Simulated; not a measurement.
## Charge state −1 of V_Al-O_P in AlP (F-43m)

Wanted: the geometry of V_Al-O_P at charge −1 in AlP (F-43m), and the states that it brings. We take a cell of 64 host atoms with 1 site emptied and 1 O put on a site of the host.

Main program and level: unnamed code; plane-wave PAW DFT, HSE06; relaxation and single points of a defect supercell at fixed charge in a uniform background.

In doubt: the hybrid run may have settled on a false gap or state, so the values of those runs are not to be relied on.

### 1. The structure

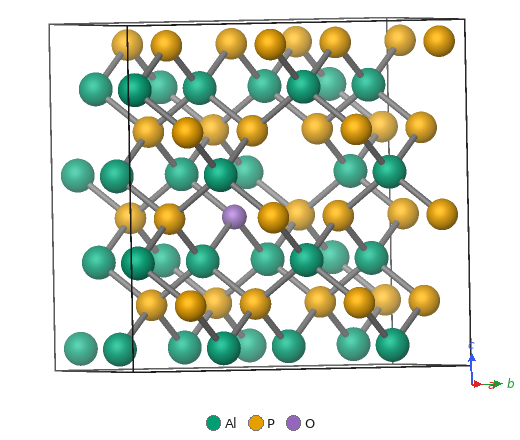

Start, viewed slightly off an axis; aluminium teal, phosphorus orange, oxygen purple. Bonds to atoms that aren't drawn are left out.

The cell holds 63 atoms: 31 Al, 31 P and 1 O. Its edges and angles: a = 10.940 Å, b = 10.940 Å, c = 10.940 Å, α = 90.0°, β = 90.0°, γ = 90.0°. It derives from AlP (space group F-43m). Nearest the centre at fractional (0.438, 0.438, 0.438): O8 at 1.18 Å, P31 at 2.98 Å, P53 at 2.98 Å, P46 at 2.98 Å, Al19 at 2.98 Å, Al34 at 2.98 Å, Al12 at 2.98 Å, P21 at 4.05 Å. The cell carries charge −1.

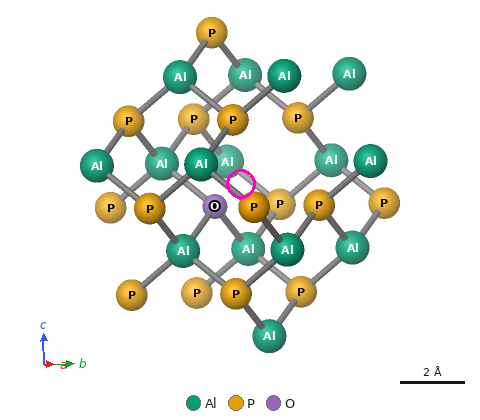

The atoms within 5 Å of the centre. A ring marks the centre wherever it is empty.

Screening for the image-charge correction: ε∞ = 8.28, ε0 = 10.40, computed on the host (DFPT, PBEsol, on the LDA cell), and a cell off the functional's own equilibrium shifts the ionic part.

The cell's shortest repeat is 10.9 Å.

The run is spin-polarised, with the moment locked to 1 μB.

### 2. Relaxing the atoms, HSE06

Random displacements of about 0.05 Å break the site symmetry at the start, so that the relaxation can reach a distorted minimum if there is one. Forces are taken at the zone centre alone. The cell holds 1 electron more than the neutral one, with a uniform background that keeps it neutral on the whole. The electron count is odd, so at least one spin is unpaired; this run locks the moment at 1 μB.

qm1_M1.relax_smeared/input.yaml

```yaml
crystal:
  lattice:
    - [10.94, 0.0, 0.0]
    - [0.0, 0.0, -10.94]
    - [0.0, 10.94, 0.0]
  atoms:
    - { symbol: Al, position: [0.0, 0.0, 0.0] }
    - { symbol: Al, position: [0.0, 0.25, 0.25] }
    - { symbol: Al, position: [0.25, 0.0, 0.25] }
    - { symbol: Al, position: [0.25, 0.25, 0.0] }
    - { symbol: P, position: [0.125, 0.125, 0.375] }
    - { symbol: P, position: [0.125, 0.375, 0.125] }
    - { symbol: P, position: [0.375, 0.125, 0.125] }
    - { symbol: O, position: [0.375, 0.375, 0.375] }
    - { symbol: Al, position: [0.0, 0.0, 0.5] }
    - { symbol: Al, position: [0.0, 0.25, 0.75] }
    - { symbol: Al, position: [0.25, 0.0, 0.75] }
    - { symbol: Al, position: [0.25, 0.25, 0.5] }
    - { symbol: P, position: [0.125, 0.125, 0.875] }
    - { symbol: P, position: [0.125, 0.375, 0.625] }
    - { symbol: P, position: [0.375, 0.125, 0.625] }
    - { symbol: P, position: [0.375, 0.375, 0.875] }
    - { symbol: Al, position: [0.0, 0.5, 0.0] }
    - { symbol: Al, position: [0.0, 0.75, 0.25] }
    - { symbol: Al, position: [0.25, 0.5, 0.25] }
    - { symbol: Al, position: [0.25, 0.75, 0.0] }
    - { symbol: P, position: [0.125, 0.625, 0.375] }
    - { symbol: P, position: [0.125, 0.875, 0.125] }
    - { symbol: P, position: [0.375, 0.625, 0.125] }
    - { symbol: P, position: [0.375, 0.875, 0.375] }
    - { symbol: Al, position: [0.0, 0.5, 0.5] }
    - { symbol: Al, position: [0.0, 0.75, 0.75] }
    - { symbol: Al, position: [0.25, 0.5, 0.75] }
    - { symbol: Al, position: [0.25, 0.75, 0.5] }
    - { symbol: P, position: [0.125, 0.625, 0.875] }
    - { symbol: P, position: [0.125, 0.875, 0.625] }
    - { symbol: P, position: [0.375, 0.625, 0.625] }
    - { symbol: P, position: [0.375, 0.875, 0.875] }
    - { symbol: Al, position: [0.5, 0.0, 0.0] }
    - { symbol: Al, position: [0.5, 0.25, 0.25] }
    - { symbol: Al, position: [0.75, 0.0, 0.25] }
    - { symbol: Al, position: [0.75, 0.25, 0.0] }
    - { symbol: P, position: [0.625, 0.125, 0.375] }
    - { symbol: P, position: [0.625, 0.375, 0.125] }
    - { symbol: P, position: [0.875, 0.125, 0.125] }
    - { symbol: P, position: [0.875, 0.375, 0.375] }
    - { symbol: Al, position: [0.5, 0.0, 0.5] }
    - { symbol: Al, position: [0.5, 0.25, 0.75] }
    - { symbol: Al, position: [0.75, 0.0, 0.75] }
    - { symbol: Al, position: [0.75, 0.25, 0.5] }
    - { symbol: P, position: [0.625, 0.125, 0.875] }
    - { symbol: P, position: [0.625, 0.375, 0.625] }
    - { symbol: P, position: [0.875, 0.125, 0.625] }
    - { symbol: P, position: [0.875, 0.375, 0.875] }
    - { symbol: Al, position: [0.5, 0.5, 0.0] }
    - { symbol: Al, position: [0.5, 0.75, 0.25] }
    - { symbol: Al, position: [0.75, 0.5, 0.25] }
    - { symbol: Al, position: [0.75, 0.75, 0.0] }
    - { symbol: P, position: [0.625, 0.625, 0.375] }
    - { symbol: P, position: [0.625, 0.875, 0.125] }
    - { symbol: P, position: [0.875, 0.625, 0.125] }
    - { symbol: P, position: [0.875, 0.875, 0.375] }
    - { symbol: Al, position: [0.5, 0.75, 0.75] }
    - { symbol: Al, position: [0.75, 0.5, 0.75] }
    - { symbol: Al, position: [0.75, 0.75, 0.5] }
    - { symbol: P, position: [0.625, 0.625, 0.875] }
    - { symbol: P, position: [0.625, 0.875, 0.625] }
    - { symbol: P, position: [0.875, 0.625, 0.625] }
    - { symbol: P, position: [0.875, 0.875, 0.875] }
  host:
    repeats: [2, 2, 2]
    atoms:
      - { symbol: Al, position: [0.0, 0.0, 0.0] }
      - { symbol: Al, position: [0.0, 0.5, 0.5] }
      # ... 6 more atoms of the perfect host
total_charge: -1
basis:
  ecutwfc: 420
  xc_grid: 2
hamiltonian:
  xc: hse06
kpoints:
  mp_grid: { grid: [1, 1, 1] }
magnetization:
  spin_polarized: true
  initial_magnetization: 1
  spin_locking: { lock_magnetization: hard }
scf:
  occupations: { method: fermi_dirac, width: 0.01 }
  max_iter: 100
output:
  forces: true
  charged_corrections:
    epsilon: 8.28
    static_epsilon: 10.4
    defect_position: [0.4375, 0.4375, 0.4375]
relax:
  f_tol: 0.01
  max_steps: 80
  random_displacement: { amplitude: 0.05, seed: 7445 }
checkpoint:
  write: "../qm1_M1.relax_smeared.run"
  compress: false
  write_wavefunctions: true
  write_every: 100000
```

On the command line:

```bash
dft run input.yaml --threads 4 --pin off --max-ram 11304MiB --backend cpu --events-out ev --progress --plain --runs-dir out
```

Numbers of over 12 decimals in the logs are rounded to 6 here.

The log of the run:

```text
[... repeated set-up lines and file paths are left out, and long positions are rounded to six places ...]
exact exchange: scf.exx.singularity resolves to wigner_seitz, which cuts the screened interaction at the faces of the exchange supercell's Wigner-Seitz cell, so that each pair interacts once, at the shortest of its separations (the periodic images that this [...]
Engine: dft, aarch64-unknown-linux-gnu
Pseudopotentials: kind: paw
Pseudopotential: Al, paw, valence charge 3, recommended cutoff 420 eV (normal), Al.paw
Pseudopotential: P, paw, valence charge 5, recommended cutoff 420 eV (normal), P.paw
Pseudopotential: O, paw, valence charge 6, recommended cutoff 420 eV (normal), O.paw
Functional definition: HSE06
  parameter a = 0.25
  parameter omega = 0.11/bohr
  exchange = pbe_x - a*pbe_x_sr(omega) + a*exact_x_sr(omega)
  correlation = pbe_c
Crystal: 63 atoms, lattice volume = 1309.339 Å³
Basis set: ecut = 420 eV, 25677 PW (Γ), exchange–correlation on 150×150×150 points (8 copies of the dense FFT grid, shifted against one another)
Bands: 191, of which v1, the nominal top of the filled ones, is band 128 counted from 1 (127 counted from 0)
Symmetry: 1 space group operations
k-points: 1
Non-local potential: Al, projectors of the file, l = 0: 2, l = 1: 2, l = 2: 1
Non-local potential: P, projectors of the file, l = 0: 2, l = 1: 2, l = 2: 2
Non-local potential: O, projectors of the file, l = 0: 2, l = 1: 2, l = 2: 1
PAW form: soft (Blöchl's): semilocal exchange-correlation on the pseudo side does not see the compensation charge
PAW frozen core: Al, regenerated for the run's functional, and the local potential with it (the file was generated under x = pbe(κ = 0.804, μ = 0.219515), c = pbe(β = 0.066725))
PAW frozen core: P, regenerated for the run's functional, and the local potential with it (the file was generated under x = pbe(κ = 0.804, μ = 0.219515), c = pbe(β = 0.066725))
PAW frozen core: O, regenerated for the run's functional, and the local potential with it (the file was generated under x = pbe(κ = 0.804, μ = 0.219515), c = pbe(β = 0.066725))
PAW one-centre angular grid: Al, 110 points (default); XC on 64 Gauss nodes
PAW one-centre angular grid: P, 110 points (default); XC on 64 Gauss nodes
PAW one-centre angular grid: O, 110 points (default); XC on 96 Gauss nodes
Initial density: superposition of atomic densities (chi_scale 0.1, normalization cell, long waves kept (reshape's long-wave potential 0.63 eV rms))
Starting moments: Σ|m| = 1 μB on 63 of 63 sites
Initial wavefunctions: pseudopotential atomic-orbital guess
Functional: x = pbe(κ = 0.804, μ = 0.219515), c = pbe(β = 0.066725), warm-up for x = pbe(κ = 0.804, μ = 0.219515) + 0.25 (exact − pbe) at short range (hse, ω = 0.207870 Å⁻¹), c = pbe(β = 0.066725); [...]
SCF iter   1: F=—  HF=-40712.376381 eV  |F-HF|=—  |Δ(HF+E_count)|=         —  Δρ=4.79e-2 (↑4.79e-2 ↓4.79e-2)  dr2=3.29e2  dr2_m=4.35e-3  M=1.000 μB ∫|m|=1.001 μB  β_m=0.30  ethr=1.00e-1  ⟨swp⟩=5.0  Hψ=1462  notcnv=0
preconditioner: auto → none  [insulator: Δε(μ)=0.055 eV  Ē_g=8.862 eV  σ=0.010 eV  W_gap=0.88  n_scr=202 (ndim 8)  ℏωp=16.4 eV  f_vac=0.000  D(μ)=11.13/eV (n_scr^D=32)]
SCF iter   2: F=—  HF=-40755.396062 eV  |F-HF|=—  |Δ(HF+E_count)|=    4.30e1  Δρ=4.76e-2 (↑4.76e-2 ↓4.74e-2)  dr2=5.18e2  dr2_m=8.71e-3  M=1.000 μB ∫|m|=1.002 μB  β_m=0.20  ethr=1.00e-1  ⟨swp⟩=5.0  Hψ=1216  notcnv=0
SCF iter   3: F=—  HF=-40692.900356 eV  |F-HF|=—  |Δ(HF+E_count)|=    6.25e1  Δρ=2.66e-2 (↑2.65e-2 ↓2.66e-2)  dr2=4.68e1  dr2_m=3.92e-2  M=1.000 μB ∫|m|=1.012 μB  β_m=0.23  ethr=1.00e-1  ⟨swp⟩=6.0  Hψ=942  notcnv=0
SCF iter   4: F=—  HF=-40684.387586 eV  |F-HF|=—  |Δ(HF+E_count)|=    8.51e0  Δρ=1.54e-2 (↑1.50e-2 ↓1.54e-2)  dr2=1.67e1  dr2_m=4.86e-2  M=1.000 μB ∫|m|=1.022 μB  β_m=0.48  ethr=1.83e-2  ⟨swp⟩=4.5  Hψ=863  notcnv=0
SCF iter   5: F=—  HF=-40689.904434 eV  |F-HF|=—  |Δ(HF+E_count)|=    5.52e0  Δρ=2.73e-2 (↑2.61e-2 ↓2.73e-2)  dr2=7.90e1  dr2_m=5.33e-2  M=1.000 μB ∫|m|=1.056 μB  β_m=0.39  ethr=6.56e-3  ⟨swp⟩=8.5  Hψ=1263  notcnv=0  recentre
SCF iter   6: F=—  HF=-40682.132846 eV  |F-HF|=—  |Δ(HF+E_count)|=    7.77e0  Δρ=6.31e-3 (↑6.23e-3 ↓6.31e-3)  dr2=5.67e0  dr2_m=1.18e-2  M=1.000 μB ∫|m|=1.064 μB  β_m=0.31  ethr=6.56e-3  ⟨swp⟩=9.0  Hψ=1270  notcnv=0
SCF iter   7: F=—  HF=-40681.350594 eV  |F-HF|=—  |Δ(HF+E_count)|=   7.82e-1  Δρ=4.53e-3 (↑4.34e-3 ↓4.53e-3)  dr2=1.64e0  dr2_m=5.74e-3  M=1.000 μB ∫|m|=1.106 μB  β_m=0.34  ethr=2.22e-3  ⟨swp⟩=9.0  Hψ=1048  notcnv=0  defer=1
SCF iter   8: F=—  HF=-40681.211821 eV  |F-HF|=—  |Δ(HF+E_count)|=   1.39e-1  Δρ=3.83e-3 (↑1.40e-3 ↓3.83e-3)  dr2=8.81e-1  dr2_m=4.03e-2  M=1.000 μB ∫|m|=1.128 μB  β_m=0.28  ethr=6.45e-4  ⟨swp⟩=10.0  Hψ=986  notcnv=0
SCF iter   9: F=—  HF=-40681.171440 eV  |F-HF|=—  |Δ(HF+E_count)|=   4.04e-2  Δρ=3.07e-3 (↑1.15e-3 ↓3.07e-3)  dr2=5.25e-1  dr2_m=2.72e-2  M=1.000 μB ∫|m|=1.126 μB  β_m=0.24  ethr=3.45e-4  ⟨swp⟩=8.5  Hψ=912  notcnv=0  defer=1
SCF iter  10: F=—  HF=-40681.156386 eV  |F-HF|=—  |Δ(HF+E_count)|=   1.51e-2  Δρ=1.17e-3 (↑1.14e-3 ↓1.17e-3)  dr2=1.26e-1  dr2_m=4.49e-4  M=1.000 μB ∫|m|=1.106 μB  β_m=0.25  ethr=2.06e-4  ⟨swp⟩=3.0  Hψ=768  notcnv=0
SCF iter  11: F=—  HF=-40681.152059 eV  |F-HF|=—  |Δ(HF+E_count)|=   4.33e-3  Δρ=2.40e-3 (↑5.49e-4 ↓2.40e-3)  dr2=2.39e-1  dr2_m=2.00e-2  M=1.000 μB ∫|m|=1.109 μB  β_m=0.20  ethr=4.96e-5  ⟨swp⟩=5.5  Hψ=914  notcnv=0  defer=16
SCF iter  12: F=—  HF=-40681.149389 eV  |F-HF|=—  |Δ(HF+E_count)|=   2.67e-3  Δρ=1.60e-3 (↑3.90e-4 ↓1.60e-3)  dr2=1.02e-1  dr2_m=9.34e-3  M=1.000 μB ∫|m|=1.103 μB  β_m=0.28  ethr=4.96e-5  ⟨swp⟩=4.0  Hψ=777  notcnv=0  defer=2
SCF iter  13: F=—  HF=-40681.148904 eV  |F-HF|=—  |Δ(HF+E_count)|=   4.85e-4  Δρ=7.44e-4 (↑1.93e-4 ↓7.44e-4)  dr2=1.78e-2  dr2_m=2.34e-3  M=1.000 μB ∫|m|=1.100 μB  β_m=0.38  ethr=4.02e-5  ⟨swp⟩=4.0  Hψ=778  notcnv=0  defer=2
SCF iter  14: F=—  HF=-40681.150372 eV  |F-HF|=—  |Δ(HF+E_count)|=   1.47e-3  Δρ=7.77e-4 (↑1.04e-4 ↓7.77e-4)  dr2=2.55e-2  dr2_m=2.24e-3  M=1.000 μB ∫|m|=1.102 μB  β_m=0.33  ethr=6.99e-6  ⟨swp⟩=6.5  Hψ=1007  notcnv=0  defer=16
SCF iter  15: F=—  HF=-40681.150233 eV  |F-HF|=—  |Δ(HF+E_count)|=   1.39e-4  Δρ=2.55e-4 (↑6.85e-5 ↓2.55e-4)  dr2=2.25e-3  dr2_m=2.85e-4  M=1.000 μB ∫|m|=1.101 μB  β_m=0.35  ethr=6.99e-6  ⟨swp⟩=4.0  Hψ=697  notcnv=0  defer=12
SCF iter  16: F=—  HF=-40681.150373 eV  |F-HF|=—  |Δ(HF+E_count)|=   1.39e-4  Δρ=1.38e-4 (↑4.07e-5 ↓1.38e-4)  dr2=5.71e-4  dr2_m=8.40e-5  M=1.000 μB ∫|m|=1.101 μB  β_m=0.40  ethr=8.83e-7  ⟨swp⟩=6.5  Hψ=830  notcnv=0  defer=12
[...]
SCF 20 converged in 9 iterations: F = -40715.502033 eV  dr2 = 5.07e-8
  Residual-converged pass: ⟨swp⟩=2.0  Hψ=583  notcnv=0  max |occ|·‖R‖ = 5.5e-6 eV (tolerance 6.7e-6 eV)  dr2=5.29e-8  dr2_m=8.64e-9  dr2_onsite=6.28e-10  max |Δocc| = 6.0e-24
hybrid outer 1: dexx = +7.088e-3 eV, tail = 9.03e-7 eV
SCF iter   1: F=—  HF=-40715.502024 eV  |F-HF|=—  |Δ(HF+E_count)|=         —  Δρ=1.72e-6 (↑1.72e-6 ↓1.30e-6)  dr2=1.59e-7  dr2_m=1.37e-8  M=1.000 μB ∫|m|=1.183 μB  β_m=0.30  ethr=1.77e-9  ⟨swp⟩=12.5  Hψ=1376  notcnv=0
SCF iter   2: F=—  HF=-40715.502024 eV  |F-HF|=—  |Δ(HF+E_count)|=   2.02e-9  Δρ=1.30e-6 (↑1.30e-6 ↓9.40e-7)  dr2=3.83e-8  dr2_m=8.52e-9  M=1.000 μB ∫|m|=1.183 μB  β_m=0.34  ethr=6.08e-11  ⟨swp⟩=4.5  Hψ=729  notcnv=0  defer=5
SCF iter   3: F=-40715.502024 eV  HF=-40715.502024 eV  |F-HF|=4.17e-9  |Δ(HF+E_count)|=   3.22e-9  Δρ=8.71e-7 (↑8.71e-7 ↓6.54e-7)  dr2=8.29e-9  dr2_m=4.61e-9  M=1.000 μB ∫|m|=1.183 μB  ethr=1.46e-11  ⟨swp⟩=5.0  Hψ=708  notcnv=0  defer=6
SCF 21 converged in 3 iterations: F = -40715.502024 eV  dr2 = 8.29e-9
  Residual-converged pass: ⟨swp⟩=3.0  Hψ=712  notcnv=0  max |occ|·‖R‖ = 1.4e-6 eV (tolerance 1.6e-6 eV)  dr2=8.41e-9  dr2_m=4.65e-9  dr2_onsite=4.06e-10  max |Δocc| = 1.1e-25
hybrid outer 2: dexx = +2.970e-8 eV, tail = 2.66e-8 eV, Δε = 6.82e-5 eV (about 1.22e-5 eV left of the loop's levels), ΔF = 7.78e-3 eV/Å (tail 4.12e-3)
SCF iter   1: F=—  HF=-40715.502024 eV  |F-HF|=—  |Δ(HF+E_count)|=         —  Δρ=8.88e-7 (↑8.88e-7 ↓6.73e-7)  dr2=7.74e-9  dr2_m=4.86e-9  M=1.000 μB ∫|m|=1.183 μB  β_m=0.30  ethr=5.22e-11  ⟨swp⟩=13.5  Hψ=1284  notcnv=0
SCF iter   2: F=—  HF=-40715.502024 eV  |F-HF|=—  |Δ(HF+E_count)|=   3.13e-9  Δρ=6.29e-7 (↑6.29e-7 ↓5.04e-7)  dr2=2.68e-9  dr2_m=2.74e-9  M=1.000 μB ∫|m|=1.183 μB  β_m=0.54  ethr=3.03e-12  ⟨swp⟩=4.0  Hψ=667  notcnv=0  defer=4
SCF iter   3: F=—  HF=-40715.502024 eV  |F-HF|=—  |Δ(HF+E_count)|=   5.95e-9  Δρ=1.93e-7 (↑1.93e-7 ↓1.86e-7)  dr2=2.50e-9  dr2_m=3.44e-10  M=1.000 μB ∫|m|=1.183 μB  β_m=0.46  ethr=1.65e-12 (applied; sched 1.04e-12)  ⟨swp⟩=6.0  Hψ=867  notcnv=0
SCF iter   4: F=-40715.502024 eV  HF=-40715.502024 eV  |F-HF|=1.38e-10  |Δ(HF+E_count)|=  7.28e-12  Δρ=1.01e-7 (↑8.96e-8 ↓1.01e-7)  dr2=8.48e-11  dr2_m=1.00e-10  M=1.000 μB ∫|m|=1.183 μB  ethr=1.35e-12 (applied; sched 1.00e-12)  ⟨swp⟩=6.0  Hψ=707  notcnv=0
SCF 22 converged in 4 iterations: F = -40715.502024 eV  dr2 = 8.48e-11
  Residual-converged pass: ⟨swp⟩=3.0  Hψ=699  notcnv=0  max |occ|·‖R‖ = 3.4e-7 eV (tolerance 4.3e-7 eV)  dr2=1.02e-10  dr2_m=1.03e-10  dr2_onsite=7.09e-12  max |Δocc| = 6.3e-27
hybrid outer 3: dexx = +1.017e-9 eV, tail = 3.84e-10 eV, Δε = 1.27e-5 eV (about 2.58e-6 eV left of the loop's levels), ΔF = 2.36e-4 eV/Å (tail 6.23e-4)
this state was not tested for a lower state beside it, because the functional holds exact exchange (a hybrid, or Hartree-Fock), whose exchange loop this test does not read (fock_operator); [...]
relax step   7: F+E_penalty+E_count = -40715.50202448 eV  Δ(F+E_penalty+E_count) = -5.007e-4 eV  max|allowed force component| = 6.839e-3 eV/Å  Δτ_max = 0.0176 Å  (16 SCF iters, accepted)
hybrid SCF converged: 3 outer / 16 inner (+0 warm-up), last move |dexx| = 1.02e-9 eV, tail = 3.84e-10 eV
Magnetization: 1.0000 μB (128.0000 up, 127.0000 down)
Absolute magnetization: 1.1869 μB (∫|ρ↑−ρ↓|, with the PAW one-centre terms)
Spin contamination: 0.0069 ħ² per cell (⟨S²⟩ above its minimum at these occupations)
Per-site moments (μB) at R_I (Å): [(-4.5957947235620366e-6, 0.974061), (0.000172729, 0.975330), (-0.00024243, 0.975143), [... 60 left out ...]
Free energy (F): -40715.502024 eV
Harris-Foulkes:  -40715.502024 eV  (|F-HF|=1.38e-10)
Internal energy: -40715.502024 eV  (E = F + TS)
E sigma→0 (E₀):  -40715.502024 eV
Fermi energy:    5.355176 (↑ 5.687365, ↓ 5.355176) eV
--- Per-component energies (eV) ---
  E_band       = -164.252478
  E_kinetic    = 3090.360412
  E_local      = -3198.537931  (includes V_loc(G=0)·N_el)
  E_nonlocal   = 1400.963839
  E_hartree    = 1030.686254
  E_xc         = -2634.364518
  E_vxc        = -2358.359495  (∫ρ·V_xc dr)
  E_exx        = -387.495759  (= α·E_x^exact, valence–valence)
  E_paw        = -32528.508364  (= ΣΔE_a)
  E_vpaw       = -385.062763  (= ΣTr[D̂ρ^β])
  E_aug_tail   = 0.002477  (compensation charges beyond the density's cutoff)
  E_ewald      = -7484.846269
  E_core_change = -3.762164  (= ΣΔE_core)
  E_smearing   = -0.000000  (= −TS)
  E_closure    = 0.000000  (closes the sum)
  E_deformation_potential = -11.742670  (in the stress; not in F)
  Σ components = -40715.502024   (vs F -40715.502024, Δ=7.28e-12)
--- Forces (eV/Å), atoms counted from 1 ---
  atom   1  Al     0.00041468     0.00142914    -0.00260616
  atom   2  Al     0.00196889     0.00086445    -0.00086781
  [... 5 atoms left out ...]
  atom   8  O     -0.00018427    -0.00342997    -0.00447982
  [... 3 atoms left out ...]
  atom  12  Al     0.00055314     0.00619917     0.00148411
  [... 6 atoms left out ...]
  atom  19  Al     0.00184300     0.00126434     0.00003978
  [... 1 atom left out ...]
  atom  21  P      0.00134317     0.00358875     0.00063910
  [... 5 atoms left out ...]
  atom  27  Al    -0.00151008     0.00220495    -0.00085016
  atom  28  Al    -0.00106367     0.00248236    -0.00196186
  [... 2 atoms left out ...]
  atom  31  P     -0.00212650     0.00069477    -0.00333213
  [... 2 atoms left out ...]
  atom  34  Al     0.00133339     0.00048579    -0.00030902
  [... 11 atoms left out ...]
  atom  46  P      0.00107250     0.00230594     0.00447596
  [... 6 atoms left out ...]
  atom  53  P      0.00210280    -0.00479520    -0.00070255
  [... 10 atoms left out ...]
  max |Σ_I F_I| component: 5.71e-5 eV/Å
--- Charged-cell corrections in eV (Makov–Payne, q = -1.000 e, ε = 10.400) ---
  F (periodic)     = -40715.502024  (uncorrected; the corrections below are reported, never added to it)
  E_corr1          = +0.179546  (monopole, q²α_M/2εL)
  F Makov-Payne    = -40715.322478  (F + E_corr1; no measured alignment; for a localised charge, not one spread in a band: unchecked)
  no potential alignment in this run, which stands beside a crystal: run the host's input off dft write-host-input, and read the two finished runs by dft place-levels (neither reads a slab, a wire or a sheet, whose cell leaves a vacuum)
--- Band table (eV) ---
  k-point 0 ↑: bands = ["-17.0998", "-8.3185", "-7.4542", "-7.4145", [... 165 left out ...] "9.8826", "9.9022", "9.9166", "10.0314"]
  k-point 0 ↓: bands = ["-17.0986", "-8.2981", "-7.4166", "-7.4047", [... 165 left out ...] "9.8858", "9.9121", "9.9228", "10.0341"]
  guard bands above this table: 18 of the run's 191 bands. The solve was not asked for them (output.publish_guard_bands: true or output.eigenvalues: true publishes all)
--- Relaxed structure (7 steps of the walk, 7 accepted, 0 SCFs on fresh bases) ---
  F+E_penalty+E_count = -40715.50202448 eV   max|allowed force component| = 6.839e-3 eV/Å
  atoms:
    - { symbol: Al, position: [0.000395, -0.000234, -0.000167] }
    - { symbol: Al, position: [-0.003152, 0.250481, 0.250503] }
    [... 5 atoms left out ...]
    - { symbol: O, position: [0.345112, 0.344074, 0.344195] }
    [... 3 atoms left out ...]
    - { symbol: Al, position: [0.263339, 0.260845, 0.474270] }
    [... 6 atoms left out ...]
    - { symbol: Al, position: [0.263347, 0.474244, 0.260888] }
    [... 1 atom left out ...]
    - { symbol: P, position: [0.135006, 0.615077, 0.374339] }
    [... 5 atoms left out ...]
    - { symbol: Al, position: [0.253798, 0.496861, 0.749383] }
    - { symbol: Al, position: [0.253838, 0.749254, 0.496918] }
    [... 2 atoms left out ...]
    - { symbol: P, position: [0.372536, 0.635018, 0.635147] }
    [... 2 atoms left out ...]
    - { symbol: Al, position: [0.476253, 0.262037, 0.262151] }
    [... 11 atoms left out ...]
    - { symbol: P, position: [0.616412, 0.385208, 0.621793] }
    [... 6 atoms left out ...]
    - { symbol: P, position: [0.616360, 0.621744, 0.385305] }
    [... 10 atoms left out ...]
```

Wall time 32 min (4 threads of Arm Neoverse V1, shared host); peak memory 3.2 GiB; 2.1 h of CPU time.

(Part 1 of 2 ends here.)

[Logs are printed without paths, hosts, clocks, repeated set-up lines and the standing remarks that a program may print on its own settings, such as how far it seeks lower states.]

[Hosts, paths, dates, database ids (printed as entryN), source tags and the programs' standing remarks are cut or masked in the printed files.]

[A defect's name tells the site on which it was built; relaxed atoms can leave that site.]

[For some hosts the program warned that the k-mesh of the response run may be too coarse for force constants and the static dielectric constant; such warnings are not shown here.]
